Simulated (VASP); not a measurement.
# A VASP study of BaSn5 (r2SCAN): structure first, properties next

How well does r2SCAN reproduce what experiment finds for BaSn5? The cell is relaxed first, and properties follow on it. The steps: full relaxation (r2SCAN), density, ELF and potential (r2SCAN), bands along the symmetry lines (r2SCAN), density of states (r2SCAN), zone-centre phonons (r2SCAN), bands along the symmetry lines (r2SCAN + SOC) and self-consistent run (r2SCAN), changed input. The start is a computed cell from the Materials Project.

Main program and level: VASP 6.6.1; r2SCAN; plane waves and PAW (Ba_sv, Sn_d), in the first sound run; inputs show where later runs differ.

**What experiment says.**

For BaSn5, hexagonal (Sn self-flux grown single crystal, 300 K), “Nontrivial topological states in BaSn5 superconductor probed by de Haas-van Alphen quantum oscillations” (2022, arxiv:2202.12091) gives, by single-crystal X-ray diffraction: lattice constant a (a = b) 5.37 Å; lattice constant c 7.097 Å.

## Step 1: Set-up

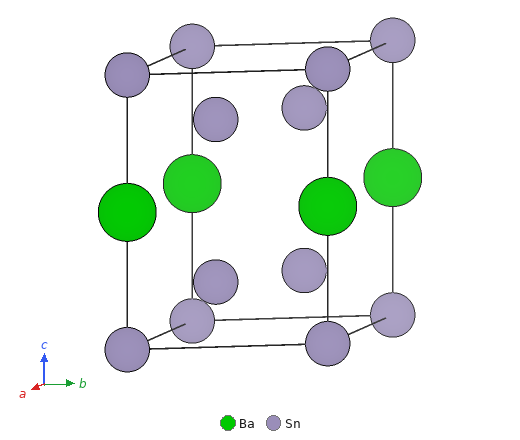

Start, viewed slightly off an axis; barium green, tin purple. Some periodic images of atoms are drawn too.

Coordinates:

```xyz
6
Lattice="5.3873 0.0000 0.0000 -2.6937 4.6656 0.0000 0.0000 0.0000 7.3131" Properties=species:S:1:pos:R:3 pbc="T T T"
Ba    0.0000    0.0000    3.6565
Sn    2.6937    1.5552    5.8212
Sn    0.0000    0.0000    0.0000
Sn    2.6937    1.5552    1.4919
Sn    0.0000    3.1104    1.4919
Sn    0.0000    3.1104    5.8212
```

## Step 2: Full relaxation (r2SCAN)

The start need not lie at this functional's minimum. ISIF = 3 frees volume, shape and positions, and EDIFFG sets the threshold on forces and stress at which the search stops. r2SCAN adds the kinetic-energy density, costs more than a GGA and is run with LASPH.

INCAR reads:

```
SYSTEM = BaSn5
PREC = Accurate
ENCUT = 400
EDIFF = 1E-06
NELM = 100
ISMEAR = 1
SIGMA = 0.2
LREAL = .FALSE.
ALGO = Normal
METAGGA = R2SCAN
LASPH = .TRUE.
NBANDS = 49
LORBIT = 11
LWAVE = .FALSE.
LCHARG = .FALSE.
KPAR = 4
IBRION = 2
NSW = 60
ISIF = 3
EDIFFG = -0.01
```

POSCAR reads:

```
BaSn5
1.0
    5.3873463238      0.0000000000      0.0000000000
   -2.6936731619      4.6655787754      0.0000000000
    0.0000000000      0.0000000000      7.3130572600
Ba Sn
1 5
Direct
    0.0000000000      0.0000000000      0.5000000000
    0.6666666700      0.3333333300      0.7959949600
    0.0000000000      0.0000000000      0.0000000000
    0.6666666700      0.3333333300      0.2040050400
    0.3333333300      0.6666666700      0.2040050400
    0.3333333300      0.6666666700      0.7959949600
```

KPOINTS reads:

```
Automatic mesh
0
Gamma
6 6 4
0 0 0
```

Potentials, in the order of the species: Ba_sv and Sn_d (PBE family, release 64).

Run with:

```console
$ mpirun -np 4 vasp_std
```

What it wrote:

```text
[banner, memory and clock lines left out]
running    4 mpi-ranks, on    1 nodes
 distrk:  each k-point on    1 cores,    4 groups
 distr:  one band on    1 cores,    1 groups

 POSCAR found type information on POSCAR BaSn
 POSCAR found :  2 types and       6 ions
|                                                                             |
|               ----> ADVICE to this user running VASP <----                  |
|                                                                             |
|     You enforced a specific xc type in the INCAR file but a different       |
|     [... a line on the potential file left out ...]
|     I HOPE YOU KNOW WHAT YOU ARE DOING!                                     |
|                                                                             |

 LDA part: xc-table for (None), standard interpolation
 POSCAR, INCAR and KPOINTS ok, starting setup
 FFT: planning ... GRIDC
 FFT: planning ... GRID_SOFT
 FFT: planning ... GRID
 WAVECAR not read
 entering main loop
       N       E                     dE             d eps       ncg     rms          rms(c)
DAV:   1     0.723116509766E+03    0.72312E+03   -0.33991E+04  2162   0.206E+03
DAV:   2    -0.303616497469E+02   -0.75348E+03   -0.73295E+03  2082   0.586E+02
DAV:   3    -0.156806371289E+03   -0.12644E+03   -0.12276E+03  2528   0.211E+02
DAV:   4    -0.164322486958E+03   -0.75161E+01   -0.74130E+01  2562   0.547E+01
DAV:   5    -0.164707287980E+03   -0.38480E+00   -0.38420E+00  3073   0.105E+01    0.684E+00
DAV:   6    -0.151669394881E+03    0.13038E+02   -0.42070E+00  2588   0.196E+01    0.337E+00
DAV:   7    -0.151700056973E+03   -0.30662E-01   -0.24099E-01  2611   0.236E+00    0.169E+00
DAV:   8    -0.151709540147E+03   -0.94832E-02   -0.45288E-02  2781   0.136E+00    0.159E-01
DAV:   9    -0.151709527540E+03    0.12607E-04   -0.67354E-03  2585   0.684E-01    0.109E-01
DAV:  10    -0.151709742636E+03   -0.21510E-03   -0.11100E-03  2627   0.308E-01    0.475E-02
DAV:  11    -0.151709807757E+03   -0.65121E-04   -0.11797E-04  2564   0.121E-01    0.179E-02
DAV:  12    -0.151709814458E+03   -0.67001E-05   -0.27800E-05  2772   0.448E-02    0.613E-03
DAV:  13    -0.151709815883E+03   -0.14253E-05   -0.60630E-06  2447   0.223E-02    0.226E-03
DAV:  14    -0.151709815244E+03    0.63845E-06   -0.37224E-07  1323   0.512E-03
   1 F= -.15170982E+03 E0= -.15170951E+03  d E =-.151710E+03
 curvature:   0.00 expect dE= 0.000E+00 dE for cont linesearch  0.000E+00
 trial: gam= 0.00000 g(F)=  0.836E-02 g(S)=  0.409E-01 ort = 0.000E+00 (trialstep = 0.100E+01)
 search vector abs. value=  0.493E-01
 bond charge predicted
       N       E                     dE             d eps       ncg     rms          rms(c)
DAV:   1    -0.151902392146E+03   -0.19258E+00   -0.79484E+00  2260   0.148E+01    0.231E+00
DAV:   2    -0.151798399258E+03    0.10399E+00   -0.44515E-01  2437   0.534E+00    0.140E+00
DAV:   3    -0.151732087930E+03    0.66311E-01   -0.12019E-01  2768   0.290E+00    0.236E-01
DAV:   4    -0.151735317562E+03   -0.32296E-02   -0.34648E-02  2175   0.139E+00    0.136E-01
DAV:   5    -0.151735359593E+03   -0.42032E-04   -0.10025E-03  3145   0.218E-01    0.933E-02
DAV:   6    -0.151735381621E+03   -0.22028E-04   -0.82891E-05  2781   0.930E-02    0.209E-02
DAV:   7    -0.151735385923E+03   -0.43024E-05   -0.15609E-05  2618   0.423E-02    0.490E-03
DAV:   8    -0.151735385946E+03   -0.22364E-07   -0.22060E-06  1745   0.155E-02
   2 F= -.15173539E+03 E0= -.15173373E+03  d E =-.255707E-01
[...]
3 F= -.15173539E+03 E0= -.15173374E+03  d E =-.255712E-01
 curvature:  -0.49 expect dE=-0.109E-03 dE for cont linesearch -0.309E-06
 ZBRENT: accuracy reached
 trial: gam= 0.00092 g(F)=  0.746E-05 g(S)=  0.214E-03 ort = 0.176E-03 (trialstep = 0.999E+00)
 search vector abs. value=  0.221E-03
 bond charge predicted
       N       E                     dE             d eps       ncg     rms          rms(c)
DAV:   1    -0.151739328177E+03   -0.39416E-02   -0.96106E-02  2535   0.314E+00    0.339E-01
DAV:   2    -0.151736316094E+03    0.30121E-02   -0.61636E-03  2478   0.776E-01    0.155E-01
DAV:   3    -0.151735549149E+03    0.76694E-03   -0.25866E-03  2702   0.488E-01    0.257E-02
DAV:   4    -0.151735501894E+03    0.47255E-04   -0.13996E-04  2825   0.946E-02    0.106E-02
DAV:   5    -0.151735496778E+03    0.51154E-05   -0.90854E-06  2609   0.252E-02    0.849E-03
DAV:   6    -0.151735492309E+03    0.44690E-05   -0.16351E-06  1625   0.908E-03    0.284E-03
DAV:   7    -0.151735489828E+03    0.24817E-05   -0.73961E-07  1139   0.704E-03    0.812E-04
DAV:   8    -0.151735489386E+03    0.44177E-06   -0.21891E-07  1073   0.531E-03
   4 F= -.15173549E+03 E0= -.15173379E+03  d E =-.102912E-03
 trial-energy change:   -0.000103  1 .order   -0.000091   -0.000221    0.000040
 step:   0.8769(harm=  0.8467)  dis= 0.00027  next Energy=  -151.735492 (dE=-0.105E-03)
 reached required accuracy - stopping structural energy minimisation
```

Run time: 2.5 min. Hardware: 4 MPI ranks of Intel Xeon 6975P-C (Granite Rapids), shared host; peak memory 1.3 GiB.

Lines that name or quote the potential files are left out of all logs, and their timing lines are given in words.

OUTCAR, selected parts (step 2):

```text
ion  position               nearest neighbor table
   1  0.000  0.000  0.500-   3 3.66   3 3.66   4 3.79   5 3.79   6 3.79   2 3.79   2 3.79   4 3.79
                             5 3.79   6 3.79   2 3.79   4 3.79   5 3.79   6 3.79
   2  0.667  0.333  0.796-   4 2.98   6 3.11   6 3.11   6 3.11   3 3.45   3 3.45   3 3.45   1 3.79
                             1 3.79   1 3.79
   3  0.000  0.000  0.000-   2 3.45   4 3.45   5 3.45   6 3.45   2 3.45   4 3.45   5 3.45   6 3.45
                             2 3.45   4 3.45   5 3.45   6 3.45   1 3.66   1 3.66
   4  0.667  0.333  0.204-   2 2.98   5 3.11   5 3.11   5 3.11   3 3.45   3 3.45   3 3.45   1 3.79
                             1 3.79   1 3.79
   5  0.333  0.667  0.204-   6 2.98   4 3.11   4 3.11   4 3.11   3 3.45   3 3.45   3 3.45   1 3.79
                             1 3.79   1 3.79
   6  0.333  0.667  0.796-   5 2.98   2 3.11   2 3.11   2 3.11   3 3.45   3 3.45   3 3.45   1 3.79
                             1 3.79   1 3.79

  LATTYP: Found a hexagonal cell.
 ALAT       =     5.3873463238
 C/A-ratio  =     1.3574507411

 Subroutine GETGRP returns: Found 24 space group operations
 (whereof 24 operations were pure point group operations)

The static configuration has the point symmetry D_6h.

 Found     21 irreducible k-points:

   k-points           NKPTS =     21   k-points in BZ     NKDIM =     21   number of bands    NBANDS=     49

   dimension x,y,z NGX =    36 NGY =   36 NGZ =   48
   dimension x,y,z NGXF=    72 NGYF=   72 NGZF=   96

   ENCUT  =  400.0 eV  29.40 Ry    5.42 a.u.   8.79  8.79 11.93*2*pi/ulx,y,z

   NELECT =      80.0000    total number of electrons

 k-points in reciprocal lattice and weights: Automatic mesh
   0.00000000  0.00000000  0.00000000       0.007
   0.16666667  0.00000000  0.00000000       0.042
   0.33333333  0.00000000  0.00000000       0.042
   0.50000000  0.00000000  0.00000000       0.021
   0.16666667  0.16666667  0.00000000       0.042
   0.33333333  0.16666667  0.00000000       0.083
   0.33333333  0.33333333  0.00000000       0.014
   0.00000000  0.00000000  0.25000000       0.014
   0.16666667  0.00000000  0.25000000       0.083
[...]
0.33333333  0.16666667  0.50000000       0.083
   0.33333333  0.33333333  0.50000000       0.014

 average (electrostatic) potential at core
       1 -39.1930       2-105.9407       3-105.9049       4-105.9407       5-105.9407
       6-105.9407

 E-fermi :   6.4755

 k-point     1 :       0.0000    0.0000    0.0000
  band No.  band energies     occupation
    ...
     37       3.7126      2.00000
     38       4.6972      2.00000
     39       4.6972      2.00000
     40       5.6633      2.00000
     41       5.6634      2.00000
     42       6.5553      0.38034
     43       7.0997     -0.00009
     44       7.1581     -0.00002
     45       7.1581     -0.00002
     46       8.9916     -0.00000
    ...

 k-point     2 :       0.1667    0.0000    0.0000
  band No.  band energies     occupation
    ...
     37       4.3528      2.00000
     38       5.1500      2.00000
     39       5.6047      2.00000
     40       5.7373      2.00000
     41       5.7673      2.00001
     42       6.5535      0.39207
     43       7.1236     -0.00005
     44       8.0243     -0.00000
     45       8.7977     -0.00000
     46       9.2955     -0.00000
    ...

 k-point     3 :       0.3333    0.0000    0.0000
  band No.  band energies     occupation
    ...
     36       3.0861      2.00000
     37       4.5924      2.00000
     38       4.8613      2.00000
     39       5.4262      2.00000
     40       5.9831      2.00274
     41       7.0855     -0.00014
     42       8.6658     -0.00000
     43       8.8462     -0.00000
     44       9.3077     -0.00000
     45       9.5892     -0.00000
    ...

  Total       -0.0269008     -0.0269008     -0.0114000     -0.0000000      0.0000000      0.0000000
  in kB       -0.2345806     -0.2345806     -0.0994106     -0.0000000      0.0000000      0.0000000
  external PRESSURE =      -0.1895239 kB  Pullay stress =       0.0000000 kB

  energy-cutoff  :      400.00
  volume of cell :      183.73
      direct lattice vectors                 reciprocal lattice vectors
     5.426629055 -0.000000000 -0.000000000     0.184276461  0.106392065 -0.000000000
    -2.713314528  4.699598619  0.000000000     0.000000000  0.212784129 -0.000000000
    -0.000000000  0.000000000  7.204308987    -0.000000000 -0.000000000  0.138805818

 POSITION                                       TOTAL-FORCE (eV/Angst)
 -----------------------------------------------------------------------------------
      2.71331      4.69960      3.60215        -0.000000     -0.000000      0.000000
      2.71331      1.56653      5.74475         0.000000      0.000000      0.008509
      2.71331      4.69960      0.00000        -0.000000      0.000000      0.000000
      2.71331      1.56653      1.45956        -0.000000     -0.000000     -0.008509
     -0.00000      3.13307      1.45956         0.000000     -0.000000     -0.008509
     -0.00000      3.13307      5.74475        -0.000000      0.000000      0.008509
 -----------------------------------------------------------------------------------
    total drift:                               -0.000000      0.000000      0.000000

  FREE ENERGIE OF THE ION-ELECTRON SYSTEM (eV)
  ---------------------------------------------------
  free  energy   TOTEN  =      -151.7354893858 eV

  energy  without entropy=     -151.7303912996  energy(sigma->0) =     -151.73379002

 reached required accuracy - stopping structural energy minimisation

 total charge
# of ion       s       p       d       tot
------------------------------------------
    1        2.009   5.600   0.316   7.925
    2        1.199   1.088   9.964  12.250
    3        1.267   0.963   9.957  12.188
    4        1.199   1.088   9.964  12.250
    5        1.199   1.088   9.964  12.250
    6        1.199   1.088   9.964  12.250
--------------------------------------------------
tot          8.071  10.913  50.129  69.113

[... 3 further parts left out ...]
```

The k-mesh is coarse for a metal. Harder data sets than Ba_sv exist (the GW ones), and pressures, volumes and forces can shift noticeably with them. The PAW data sets were made with PBE, which is usual practice but a small mismatch for other functionals. The run keeps the 24 symmetry operations of its start, so it cannot find a distortion of lower symmetry.

The steps of the relaxation:

```tsv
step	energy less that of the first step (eV)	largest force (eV/Å)	pressure (GPa)	volume (Å³)
1	0.0000	0.2082	-0.09	183.81
2	-0.0256	0.0028	0.09	183.31
3	-0.0256	0.0062	0.08	183.32
4	-0.0257	0.0085	-0.02	183.73
```

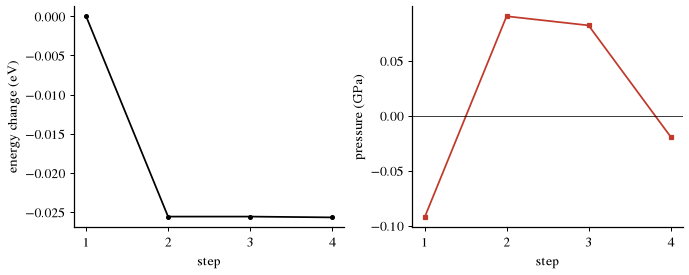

Energy and pressure along the relaxation.

```tsv
conventional cell, symmetrised	before	after	change
a (Å)	5.387	5.427	+0.7 %
b (Å)	5.387	5.427	+0.7 %
c (Å)	7.313	7.204	-1.5 %
volume (Å³/atom)	30.64	30.62	-0.0 %
```

The atoms that moved most (Å, as changes of fractional coordinates times the final cell):

```tsv
atom	dx	dy	dz	length
Sn2	0.000	0.000	0.010	0.010
Sn4	0.000	0.000	-0.010	0.010
Sn6	0.000	0.000	0.010	0.010
Sn5	0.000	0.000	-0.010	0.010
```

The relaxed structure:

```cif
data_structure
_symmetry_space_group_name_H-M 'P 1'
_symmetry_Int_Tables_number 1
_cell_length_a 5.4266
_cell_length_b 5.4266
_cell_length_c 7.2043
_cell_angle_alpha 90.000
_cell_angle_beta 90.000
_cell_angle_gamma 120.000
_cell_volume 183.73
loop_
_atom_site_label
_atom_site_type_symbol
_atom_site_fract_x
_atom_site_fract_y
_atom_site_fract_z
_atom_site_occupancy
Ba1 Ba 0.00000 0.00000 0.50000 1
Sn2 Sn 0.66667 0.33333 0.79741 1
Sn3 Sn 0.00000 0.00000 0.00000 1
Sn4 Sn 0.66667 0.33333 0.20259 1
Sn5 Sn 0.33333 0.66667 0.20259 1
Sn6 Sn 0.33333 0.66667 0.79741 1
```

Numbers from this step:

```
electrons                       : 80
bands                           : 49
irreducible k-points            : 21
symmetry operations             : 24
free energy (TOTEN)             : -151.7355 eV
energy at zero smearing         : -151.7338 eV
Fermi energy                    : 6.476 eV
pressure                        : -0.01895 GPa
metallic                        : yes
SCF cycles over all ionic steps : 34
```

It ends with a largest force of 0.009 eV/Å and a pressure of -0.02 GPa.

(Part 1 of 5 ends here.)

[Lines on the potential files, build, host, timing and source positions are cut from VASP's logs without a mark.]

[Logs are printed without paths, hosts, clocks, repeated set-up lines and the standing remarks that a program may print on its own settings, such as how far it seeks lower states.]

[Hosts, paths, dates, database ids (printed as entryN), source tags and the programs' standing remarks are cut or masked in the printed files.]

[A measured line is paired with the nearest computed mode of its activity, which favours agreement.]

[In band tables of VASP the shares of atoms and orbitals are scaled to a sum of 1 inside the atoms' spheres.]
